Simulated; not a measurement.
# CdS (P6_3mc):V_S-Na_Cd, thermodynamic levels from a 72-atom cell, part 2 of 2

Aim: at which Fermi levels does V_S-Na_Cd in CdS (P6_3mc) change its charge? The model is a cell of 72 host atoms with 1 site emptied and Na put on another atom's site.

Place-levels on r2SCAN runs: charge-transition levels and formation energies with image-charge correction and potential alignment at the atomic sites; PAW set soft_1.

So far. Step 3 (place-levels, r2SCAN): Under r2SCAN the gap is 1.63 eV, (+2/+1) 0.00 (with band filling), (+1/0) 1.69 (outside the gap), (0/−1) 0.80 eV; the steps are inverted, so the lowest state changes at (+1/−1) 1.24 eV.

**4. The same at the relaxations' own k-points**

The relaxations' own energies give the levels at their sampling, for comparison.

File levels.relax_mesh.yaml:

```yaml
host:
  run: host.relax.run
states: [qm1.relax.run, qm1_M2.relax.run, q0_M1.relax.run, qp1.relax.run, qp1_M2.relax.run, qp2_M1.relax.run]
chemical_potentials:
  S:
    energy: -905.804739
    dataset: "<sha256 of the dataset>"
  Cd:
    energy: -8268.253598
    dataset: "<sha256 of the dataset>"
  Na:
    energy: -1488.616329
    dataset: <sha256 of the dataset>
```

On the command line:

```
$ dft place-levels levels.relax_mesh.yaml -- --threads 32 --pin off --max-ram 56524MiB --backend cuda --max-vram 78GiB
```

The program printed:

```text
[...]
(+1/0) 1.742 eV above the valence edge, in the conduction band; not on the lower envelope
[...]
formation energy of charge +2: +1.041 eV with the Fermi level at the valence edge
formation energy of charge +1: +1.041 eV with the Fermi level at the valence edge
formation energy of charge 0: +2.783 eV with the Fermi level at the valence edge
formation energy of charge -1: +3.628 eV with the Fermi level at the valence edge
  edges by r2scan, gap 1.632 eV; the host is sampled to repeats of 18.42 Å
[... the lines on each state left out ...]
```

The job ended after 0.18 s (32 threads of Arm Neoverse V2, shared host).

Levels between neighbouring charges, in eV above the valence top:

|  | gap (eV) | (+2/+1) | (+1/0) | (0/−1) |
| --- | --- | --- | --- | --- |
| one point at (¼, ¼, ¼) | 1.63 | 0.00 | 1.74 | 0.84 |
| a 2×2×2 shifted mesh | 1.63 | 0.00 | 1.69 | 0.80 |

Going from one point at (¼, ¼, ¼) to a 2×2×2 shifted mesh moves the levels that carry no band-filling term by up to 0.06 eV and formation energies against the elements by up to 0.12 eV; band-filling terms, which differ between samplings, are in these energies.

**5. Placing the levels, PBEsol**

PBEsol on the same structure is run to see how far the result rests on the functional, though not on the errors that semilocal functionals share; the sampling changes too, to one point at (¼, ¼, ¼), so differences hold both changes.

File qm1.pbesol/input.yaml:

```yaml
crystal:
  checkpoint: "../qm1.relax.run"
  host: checkpoint
total_charge: -1
basis:
  ecutwfc: 420
  xc_grid: 2
hamiltonian:
  xc: pbesol
  pseudopotentials: { kind: paw, paw: { folder: soft_1 }, xc_functional: pbe }
kpoints:
  mp_grid: { grid: [1, 1, 1], shift: [0.25, 0.25, 0.25] }
scf:
  occupations: { method: fermi_dirac, width: 0.01 }
  max_iter: 100
output:
  forces: true
  eigenvalues: true
  charged_corrections:
    epsilon: [6.29, 6.29, 6.38]
    static_epsilon: [9.82, 9.82, 10.49]
    defect_position: [0.5, 0.333333, 0.46925]
  eigenstates: { localisation: true }
  populations: true
  band_densities: [{ bands: [v1, v1] }, { bands: [c1, c1] }]
  write_density: true
  write_potential: true
  volumetric_format: npy
checkpoint:
  write: "../qm1.pbesol.run"
  compress: false
  write_wavefunctions: false
  write_every: 100000
```

Elapsed: 3.4 s, on 1 × NVIDIA GB200 with 32 threads; peak memory 1.7 GiB; 20 s of CPU time.

File levels.pbesol.yaml:

```yaml
host:
  run: host.pbesol.run
states: [qm1.pbesol.run, qm1_M2.pbesol.run, q0_M1.pbesol.run, qp1.pbesol.run, qp1_M2.pbesol.run, qp2_M1.pbesol.run]
geometry_from:
  qm1.pbesol.run: qm1.relax.run
  qm1_M2.pbesol.run: qm1_M2.relax.run
  q0_M1.pbesol.run: q0_M1.relax.run
  qp1.pbesol.run: qp1.relax.run
  qp1_M2.pbesol.run: qp1_M2.relax.run
  qp2_M1.pbesol.run: qp2_M1.relax.run
  host.pbesol.run: host.relax.run
chemical_potentials:
  S:
    energy: -884.879195
    dataset: "<sha256 of the dataset>"
  Cd:
    energy: -8184.132561
    dataset: "<sha256 of the dataset>"
  Na:
    energy: -1475.868459
    dataset: <sha256 of the dataset>
```

On the command line:

```
$ dft place-levels levels.pbesol.yaml -- --threads 32 --pin off --max-ram 56524MiB --backend cuda --max-vram 78GiB
```

The program printed:

```text
[...]
(+1/0) 1.777 eV above the valence edge, in the conduction band; not on the lower envelope
[...]
(+1/-1) 1.328 eV above the valence edge, in the conduction band: charges between them are lowest nowhere
formation energy of charge +2: +0.796 eV with the Fermi level at the valence edge
formation energy of charge +1: +0.796 eV with the Fermi level at the valence edge
formation energy of charge 0: +2.573 eV with the Fermi level at the valence edge
formation energy of charge -1: +3.452 eV with the Fermi level at the valence edge
  edges by pbesol, gap 1.036 eV; the host is sampled to repeats of 18.42 Å
[... the lines on each state left out ...]
```

Run time: 0.38 s. Hardware: 32 threads.

Under PBEsol the gap is 1.04 eV, (+2/+1) 0.00 (with band filling), (+1/0) 1.78 (outside the gap), (0/−1) 0.88 eV.

**6. Cost and result**

Levels between neighbouring charges, in eV above each run's own valence top:

|  | gap (eV) | (+2/+1) | (+1/0) | (0/−1) | GPU time a state at this stage (restarts are quicker than cold starts) |
| --- | --- | --- | --- | --- | --- |
| r2SCAN, 2×2×2 shifted mesh | 1.63 | 0.00 | 1.69 | 0.80 | 15 s |
| PBEsol on r2SCAN structures, (¼, ¼, ¼) | 1.04 | 0.00 | 1.78 | 0.88 | 5.6 s |

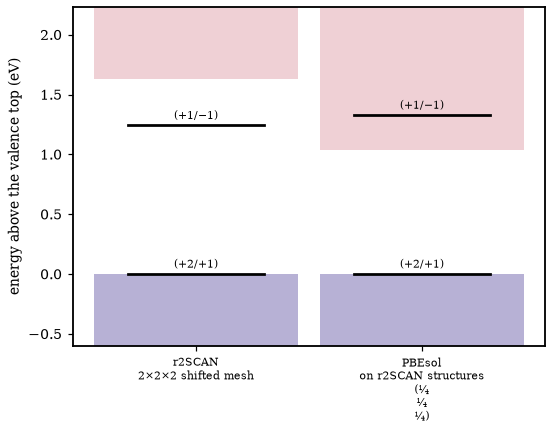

Levels between stable charges at each rung, each against its own band edges (shaded).

**7. Results**

| Item | Value |
| --- | --- |
| gap of the host | 1.63 eV (r2SCAN) |
| level (plus 2/plus 1) | 0.00 eV above the valence top (-0.33 eV above the valence top without the band-filling term) |
| level (plus 1/0) | 1.69 eV above the valence top, past the conduction bottom, not a change between lowest states |
| level (0/minus 1) | 0.80 eV above the valence top, not a change between lowest states |
| level (plus 1/minus 1) | 1.24 eV above the valence top |
| lowest of the charges placed, just above the valence top (0.02 eV) | +1 |
| lowest of the charges placed, just below the conduction bottom (0.02 eV) | −1 |
| lowest formation energy at mid-gap of the charges run, elemental references | 1.84 eV |

What this shows: Of the charges placed (−1, 0, +1 and +2), the lowest changes at 1.24 eV (+1/−1) above the valence top, in a gap of 1.63 eV. (+1/−1) passes over charge 0, which lies 0.44 eV above the two there; a lower structure or spin state of it, if missed, would change that. Charges below −1 were not placed, so these runs say nothing of levels that involve them. States placed: +2 at 1 μB; +1 at 0 μB and 2 μB; 0 at 1 μB; −1 at 0 μB and 2 μB. Other spin states or structures, where not listed, weren't placed. The program finds carriers beyond a band edge of the host and adds a band-filling term at charge +2 (-0.33 eV); steps to such a charge show no bound level, and a defect level inside a band would be read the same way. Na is taken at its element; compounds, which aren't counted here, bound the chemical potentials and would shift these formation energies. Going from one point at (¼, ¼, ¼) to a 2×2×2 shifted mesh moves the levels that carry no band-filling term by up to 0.06 eV and formation energies against the elements by up to 0.12 eV; band-filling terms, which differ between samplings, are in these energies. What this leaves open: r2SCAN makes the gap too small and tends to spread out bound carriers; spin–orbit coupling, which can matter with heavy atoms, is left out.

[Logs are printed without paths, hosts, clocks, repeated set-up lines and the standing remarks that a program may print on its own settings, such as how far it seeks lower states.]

[Hosts, paths, dates, database ids (printed as entryN), source tags and the programs' standing remarks are cut or masked in the printed files.]

[Where a table of states has a column of steps, it counts the stored structures, which are thinned; the runs took as many ionic steps or more.]

[A defect's name tells the site on which it was built; relaxed atoms can leave that site.]

[For some hosts the program warned that the k-mesh of the response run may be too coarse for force constants and the static dielectric constant; such warnings are not shown here.]
